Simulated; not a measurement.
Run report: CH5ClGaN, molecular dynamics (part 1 of 2)

CH5ClGaN, computed with RKS PBE0-D4/def2-SVP.

Figures and captions count atoms from 1; the log counts them from 0 in places.

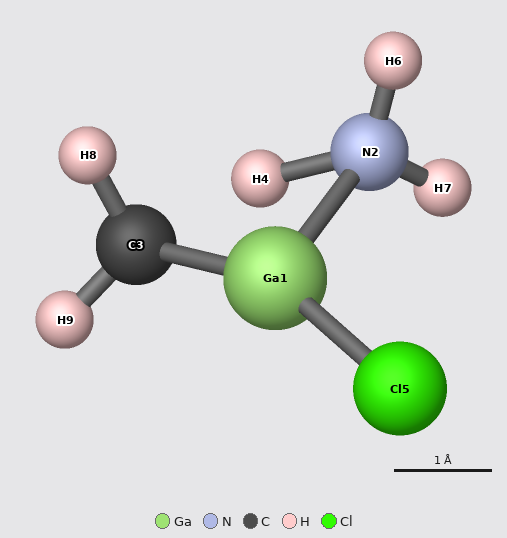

Figure 1. The structure as given in the input (ball-and-stick view, seen at a tilt; atoms are numbered from 1 in the order of the input). Sticks mark near contacts. Bond lengths as drawn: Cl–Ga 2.14 Å, C–Ga 1.90 Å, C–H 1.09 to 1.10 Å, Ga–N 2.03 Å and H–N 1.01 to 1.26 Å.

**The input**
```yaml
crystal:
  periodic: [false, false, false]
  atoms:
    - {symbol: Ga, position_ang: [-0.431959, 0.704861, 0.673723]}
    - {symbol: N, position_ang: [1.271717, -0.180750, 0.017002]}
    - {symbol: C, position_ang: [-1.223535, -0.371052, -0.671294]}
    - {symbol: H, position_ang: [0.272537, -0.724753, -0.533812]}
    - {symbol: Cl, position_ang: [-0.231100, 1.678228, 2.565143]}
    - {symbol: H, position_ang: [1.979061, 0.303122, -0.523273]}
    - {symbol: H, position_ang: [1.736205, -0.818472, 0.652989]}
    - {symbol: H, position_ang: [-1.130900, 0.144953, -1.635953]}
    - {symbol: H, position_ang: [-2.241925, -0.736237, -0.544525]}
basis:
  gaussian: {orbitals: def2-SVP}
hamiltonian: {xc: pbe0, dispersion: d4}
md: {n_steps: 60, timestep: 1.0, temperature: 300, ensemble: nve, seed: 989, initial_velocities: maxwell_boltzmann}
```

Launch command:
```bash
dft run in.yaml --threads 4 --pin off --events-out ev --progress --plain --max-ram 9574MiB
```

**Log**
```
Functional definition: PBE0
  name "PBE0"
  cite "Adamo & Barone, J. Chem. Phys. 110, 6158 (1999) doi:10.1063/1.478522"
  cite "Perdew, Burke & Ernzerhof, Phys. Rev. Lett. 77, 3865 (1996) doi:10.1103/PhysRevLett.77.3865"
  parent pbe
  parameter a = 0.25
  parameter kappa = 0.804
  parameter beta = 0.06672455060314922
  exchange = (1 - a)*pbe_x(kappa = kappa, mu = beta*pi^2/3) + a*exact_x
  correlation = pbe_c(beta = beta)
1105 factors; integrals over basis functions are off by at most 3.7e-4 eV
mean field evaluation 1: about -67471.5552 eV, gradient 6.8e1 eV
mean field evaluation 2: about -67439.3086 eV, gradient 1.1e2 eV
mean field evaluation 4: about -67482.0050 eV, gradient 8.0e0 eV
mean field evaluation 8: about -67482.1632 eV, gradient 2.5e-1 eV
mean field evaluation 16: about -67482.1634 eV, gradient 7.3e-5 eV
mean field -67482.16338004 eV, -2479.9237631633 hartree, gradient 7.3e-5 eV, S^2 0.000000; 0 other end points of the search recorded, 0 dependent functions left out
the calculation of the forces begins
reference -67482.16340742 eV, -2479.9237641695 hartree; 33, 33 occupied and 70, 70 virtual orbitals, 1105 factors
md step     0: t =     0.00 fs  T =   300.0 K  F+E_penalty+E_count = -67482.32523168 eV  E_kin = 0.271446 eV  conserved = -67482.05378568 eV  (28 SCF iters)
these checks for a lower state are left out or cut short: starts, cluster_reference, orbital_swaps, neighbouring_geometries, increment
1105 factors; integrals over basis functions are off by at most 3.4e-4 eV
mean field -67482.12978448 eV, -2479.9225285492 hartree, gradient 7.8e-6 eV, S^2 0.000000; 0 other end points of the search recorded, 0 dependent functions left out
the calculation of the forces begins
reference -67482.12981188 eV, -2479.9225295561 hartree; 33, 33 occupied and 70, 70 virtual orbitals, 1105 factors
md step     1: t =     1.00 fs  T =   266.1 K  F+E_penalty+E_count = -67482.29156855 eV  E_kin = 0.240795 eV  conserved = -67482.05077326 eV  (31 SCF iters, 3 dispersion substeps)
[... from here on the SCF iterations and repeated set-up lines of each step are left out, up to the last step ...]
md step     2: t =     2.00 fs  T =   223.1 K  F+E_penalty+E_count = -67482.24933771 eV  E_kin = 0.201898 eV  conserved = -67482.04743939 eV  (30 SCF iters, 3 dispersion substeps)
md step     3: t =     3.00 fs  T =   219.3 K  F+E_penalty+E_count = -67482.24682658 eV  E_kin = 0.198467 eV  conserved = -67482.04835954 eV  (30 SCF iters, 3 dispersion substeps)
md step     4: t =     4.00 fs  T =   245.5 K  F+E_penalty+E_count = -67482.27306486 eV  E_kin = 0.222103 eV  conserved = -67482.05096215 eV  (31 SCF iters, 3 dispersion substeps)
md step     5: t =     5.00 fs  T =   264.1 K  F+E_penalty+E_count = -67482.29062436 eV  E_kin = 0.238965 eV  conserved = -67482.05165905 eV  (31 SCF iters, 3 dispersion substeps)
md step     6: t =     6.00 fs  T =   266.1 K  F+E_penalty+E_count = -67482.29077871 eV  E_kin = 0.240757 eV  conserved = -67482.05002205 eV  (31 SCF iters, 3 dispersion substeps)
md step     7: t =     7.00 fs  T =   278.2 K  F+E_penalty+E_count = -67482.30097493 eV  E_kin = 0.251678 eV  conserved = -67482.04929647 eV  (30 SCF iters, 3 dispersion substeps)
md step     8: t =     8.00 fs  T =   314.6 K  F+E_penalty+E_count = -67482.33631867 eV  E_kin = 0.284700 eV  conserved = -67482.05161888 eV  (31 SCF iters, 3 dispersion substeps)
md step     9: t =     9.00 fs  T =   355.7 K  F+E_penalty+E_count = -67482.37329178 eV  E_kin = 0.321815 eV  conserved = -67482.05147698 eV  (31 SCF iters, 3 dispersion substeps)
md step    10: t =    10.00 fs  T =   401.8 K  F+E_penalty+E_count = -67482.41373207 eV  E_kin = 0.363528 eV  conserved = -67482.05020395 eV  (30 SCF iters, 3 dispersion substeps)
md step    11: t =    11.00 fs  T =   461.8 K  F+E_penalty+E_count = -67482.47034574 eV  E_kin = 0.417874 eV  conserved = -67482.05247173 eV  (31 SCF iters, 3 dispersion substeps)
md step    12: t =    12.00 fs  T =   507.4 K  F+E_penalty+E_count = -67482.51288523 eV  E_kin = 0.459120 eV  conserved = -67482.05376496 eV  (31 SCF iters, 3 dispersion substeps)
md step    13: t =    13.00 fs  T =   516.0 K  F+E_penalty+E_count = -67482.51969791 eV  E_kin = 0.466895 eV  conserved = -67482.05280336 eV  (31 SCF iters, 3 dispersion substeps)
md step    14: t =    14.00 fs  T =   498.8 K  F+E_penalty+E_count = -67482.50245338 eV  E_kin = 0.451360 eV  conserved = -67482.05109358 eV  (31 SCF iters, 3 dispersion substeps)
md step    15: t =    15.00 fs  T =   487.1 K  F+E_penalty+E_count = -67482.48958915 eV  E_kin = 0.440753 eV  conserved = -67482.04883645 eV  (31 SCF iters, 3 dispersion substeps)
md step    16: t =    16.00 fs  T =   516.2 K  F+E_penalty+E_count = -67482.51588649 eV  E_kin = 0.467038 eV  conserved = -67482.04884869 eV  (31 SCF iters, 3 dispersion substeps)
md step    17: t =    17.00 fs  T =   579.7 K  F+E_penalty+E_count = -67482.57863053 eV  E_kin = 0.524534 eV  conserved = -67482.05409666 eV  (31 SCF iters, 3 dispersion substeps)
md step    18: t =    18.00 fs  T =   608.4 K  F+E_penalty+E_count = -67482.60722127 eV  E_kin = 0.550475 eV  conserved = -67482.05674655 eV  (28 SCF iters, 3 dispersion substeps)
md step    19: t =    19.00 fs  T =   586.2 K  F+E_penalty+E_count = -67482.57880896 eV  E_kin = 0.530437 eV  conserved = -67482.04837237 eV  (31 SCF iters, 3 dispersion substeps)
md step    20: t =    20.00 fs  T =   618.7 K  F+E_penalty+E_count = -67482.60681091 eV  E_kin = 0.559790 eV  conserved = -67482.04702096 eV  (31 SCF iters, 3 dispersion substeps)
md step    21: t =    21.00 fs  T =   717.8 K  F+E_penalty+E_count = -67482.70614372 eV  E_kin = 0.649501 eV  conserved = -67482.05664257 eV  (30 SCF iters, 3 dispersion substeps)
md step    22: t =    22.00 fs  T =   759.5 K  F+E_penalty+E_count = -67482.74460043 eV  E_kin = 0.687190 eV  conserved = -67482.05741062 eV  (31 SCF iters, 3 dispersion substeps)
md step    23: t =    23.00 fs  T =   713.1 K  F+E_penalty+E_count = -67482.69682977 eV  E_kin = 0.645183 eV  conserved = -67482.05164668 eV  (31 SCF iters, 3 dispersion substeps)
md step    24: t =    24.00 fs  T =   657.0 K  F+E_penalty+E_count = -67482.64219949 eV  E_kin = 0.594505 eV  conserved = -67482.04769492 eV  (31 SCF iters, 3 dispersion substeps)
md step    25: t =    25.00 fs  T =   657.8 K  F+E_penalty+E_count = -67482.64335205 eV  E_kin = 0.595169 eV  conserved = -67482.04818295 eV  (30 SCF iters, 3 dispersion substeps)
md step    26: t =    26.00 fs  T =   705.6 K  F+E_penalty+E_count = -67482.69241793 eV  E_kin = 0.638481 eV  conserved = -67482.05393720 eV  (31 SCF iters, 3 dispersion substeps)
md step    27: t =    27.00 fs  T =   713.7 K  F+E_penalty+E_count = -67482.70495041 eV  E_kin = 0.645753 eV  conserved = -67482.05919770 eV  (30 SCF iters, 3 dispersion substeps)
md step    28: t =    28.00 fs  T =   627.8 K  F+E_penalty+E_count = -67482.61966699 eV  E_kin = 0.568006 eV  conserved = -67482.05166105 eV  (31 SCF iters, 3 dispersion substeps)
md step    29: t =    29.00 fs  T =   563.1 K  F+E_penalty+E_count = -67482.55223064 eV  E_kin = 0.509500 eV  conserved = -67482.04273047 eV  (30 SCF iters, 3 dispersion substeps)
md step    30: t =    30.00 fs  T =   623.7 K  F+E_penalty+E_count = -67482.61729231 eV  E_kin = 0.564376 eV  conserved = -67482.05291601 eV  (30 SCF iters, 3 dispersion substeps)
md step    31: t =    31.00 fs  T =   685.5 K  F+E_penalty+E_count = -67482.68042380 eV  E_kin = 0.620279 eV  conserved = -67482.06014468 eV  (31 SCF iters, 3 dispersion substeps)
md step    32: t =    32.00 fs  T =   634.2 K  F+E_penalty+E_count = -67482.62830074 eV  E_kin = 0.573867 eV  conserved = -67482.05443399 eV  (31 SCF iters, 3 dispersion substeps)
md step    33: t =    33.00 fs  T =   539.6 K  F+E_penalty+E_count = -67482.53434886 eV  E_kin = 0.488272 eV  conserved = -67482.04607731 eV  (31 SCF iters, 3 dispersion substeps)
md step    34: t =    34.00 fs  T =   525.8 K  F+E_penalty+E_count = -67482.52071483 eV  E_kin = 0.475778 eV  conserved = -67482.04493724 eV  (31 SCF iters, 3 dispersion substeps)
md step    35: t =    35.00 fs  T =   608.7 K  F+E_penalty+E_count = -67482.60349560 eV  E_kin = 0.550761 eV  conserved = -67482.05273509 eV  (30 SCF iters, 3 dispersion substeps)
md step    36: t =    36.00 fs  T =   671.6 K  F+E_penalty+E_count = -67482.66801851 eV  E_kin = 0.607678 eV  conserved = -67482.06034099 eV  (31 SCF iters, 3 dispersion substeps)
md step    37: t =    37.00 fs  T =   618.3 K  F+E_penalty+E_count = -67482.61354147 eV  E_kin = 0.559414 eV  conserved = -67482.05412790 eV  (28 SCF iters, 3 dispersion substeps)
md step    38: t =    38.00 fs  T =   546.4 K  F+E_penalty+E_count = -67482.53727386 eV  E_kin = 0.494427 eV  conserved = -67482.04284731 eV  (30 SCF iters, 3 dispersion substeps)
md step    39: t =    39.00 fs  T =   594.1 K  F+E_penalty+E_count = -67482.58807605 eV  E_kin = 0.537567 eV  conserved = -67482.05050946 eV  (30 SCF iters, 3 dispersion substeps)
md step    40: t =    40.00 fs  T =   674.0 K  F+E_penalty+E_count = -67482.66901607 eV  E_kin = 0.609849 eV  conserved = -67482.05916699 eV  (31 SCF iters, 3 dispersion substeps)
md step    41: t =    41.00 fs  T =   655.7 K  F+E_penalty+E_count = -67482.64937628 eV  E_kin = 0.593314 eV  conserved = -67482.05606218 eV  (31 SCF iters, 3 dispersion substeps)
md step    42: t =    42.00 fs  T =   567.9 K  F+E_penalty+E_count = -67482.56298392 eV  E_kin = 0.513879 eV  conserved = -67482.04910489 eV  (31 SCF iters, 3 dispersion substeps)
md step    43: t =    43.00 fs  T =   515.6 K  F+E_penalty+E_count = -67482.51246454 eV  E_kin = 0.466553 eV  conserved = -67482.04591153 eV  (31 SCF iters, 3 dispersion substeps)
md step    44: t =    44.00 fs  T =   548.3 K  F+E_penalty+E_count = -67482.54581184 eV  E_kin = 0.496151 eV  conserved = -67482.04966045 eV  (31 SCF iters, 3 dispersion substeps)
md step    45: t =    45.00 fs  T =   605.9 K  F+E_penalty+E_count = -67482.60547379 eV  E_kin = 0.548215 eV  conserved = -67482.05725906 eV  (30 SCF iters, 3 dispersion substeps)
md step    46: t =    46.00 fs  T =   584.6 K  F+E_penalty+E_count = -67482.58613944 eV  E_kin = 0.529000 eV  conserved = -67482.05713980 eV  (30 SCF iters, 3 dispersion substeps)
md step    47: t =    47.00 fs  T =   505.6 K  F+E_penalty+E_count = -67482.50346056 eV  E_kin = 0.457450 eV  conserved = -67482.04601044 eV  (30 SCF iters, 3 dispersion substeps)
md step    48: t =    48.00 fs  T =   510.1 K  F+E_penalty+E_count = -67482.50854107 eV  E_kin = 0.461588 eV  conserved = -67482.04695261 eV  (30 SCF iters, 3 dispersion substeps)
md step    49: t =    49.00 fs  T =   589.8 K  F+E_penalty+E_count = -67482.59081282 eV  E_kin = 0.533697 eV  conserved = -67482.05711592 eV  (30 SCF iters, 3 dispersion substeps)
md step    50: t =    50.00 fs  T =   608.9 K  F+E_penalty+E_count = -67482.60786350 eV  E_kin = 0.550964 eV  conserved = -67482.05689907 eV  (31 SCF iters, 3 dispersion substeps)
md step    51: t =    51.00 fs  T =   551.4 K  F+E_penalty+E_count = -67482.54944086 eV  E_kin = 0.498899 eV  conserved = -67482.05054137 eV  (31 SCF iters, 3 dispersion substeps)
md step    52: t =    52.00 fs  T =   504.5 K  F+E_penalty+E_count = -67482.50392051 eV  E_kin = 0.456504 eV  conserved = -67482.04741606 eV  (32 SCF iters, 3 dispersion substeps)
md step    53: t =    53.00 fs  T =   519.3 K  F+E_penalty+E_count = -67482.51962194 eV  E_kin = 0.469861 eV  conserved = -67482.04976088 eV  (31 SCF iters, 3 dispersion substeps)
md step    54: t =    54.00 fs  T =   559.0 K  F+E_penalty+E_count = -67482.56120995 eV  E_kin = 0.505811 eV  conserved = -67482.05539901 eV  (31 SCF iters, 3 dispersion substeps)
md step    55: t =    55.00 fs  T =   542.3 K  F+E_penalty+E_count = -67482.54798017 eV  E_kin = 0.490690 eV  conserved = -67482.05729059 eV  (31 SCF iters, 3 dispersion substeps)
md step    56: t =    56.00 fs  T =   465.3 K  F+E_penalty+E_count = -67482.46895800 eV  E_kin = 0.421031 eV  conserved = -67482.04792660 eV  (29 SCF iters, 3 dispersion substeps)
md step    57: t =    57.00 fs  T =   453.9 K  F+E_penalty+E_count = -67482.45649545 eV  E_kin = 0.410666 eV  conserved = -67482.04582950 eV  (31 SCF iters, 3 dispersion substeps)
md step    58: t =    58.00 fs  T =   529.5 K  F+E_penalty+E_count = -67482.53586612 eV  E_kin = 0.479087 eV  conserved = -67482.05677950 eV  (31 SCF iters, 3 dispersion substeps)
md step    59: t =    59.00 fs  T =   555.2 K  F+E_penalty+E_count = -67482.55961284 eV  E_kin = 0.502357 eV  conserved = -67482.05725576 eV  (31 SCF iters, 3 dispersion substeps)
these checks for a lower state are left out or cut short: starts, cluster_reference, orbital_swaps, neighbouring_geometries, increment
1103 factors; integrals over basis functions are off by at most 6.6e-4 eV
mean field -67482.35706290 eV, -2479.9308808772 hartree, gradient 2.6e-5 eV, S^2 0.000000; 0 other end points of the search recorded, 0 dependent functions left out
the calculation of the forces begins
reference -67482.35709099 eV, -2479.9308819093 hartree; 33, 33 occupied and 70, 70 virtual orbitals, 1103 factors
1103 factors; integrals over basis functions are off by at most 6.6e-4 eV
mean field -67482.35706290 eV, -2479.9308808772 hartree, gradient 2.6e-5 eV, S^2 0.000000; 1 other end points of the search recorded, 0 dependent functions left out
the calculation of the forces begins
reference -67482.35709099 eV, -2479.9308819093 hartree; 33, 33 occupied and 70, 70 virtual orbitals, 1103 factors
md step    60: t =    60.00 fs  T =   506.4 K  F+E_penalty+E_count = -67482.50790145 eV  E_kin = 0.458167 eV  conserved = -67482.04973467 eV  (29 SCF iters, 3 dispersion substeps)
```

A run of the calculation behind this (9 atoms in its input) needed 2.6 min of wall time on 4 threads of Arm Neoverse N1. The host was shared, and the program was a development build.
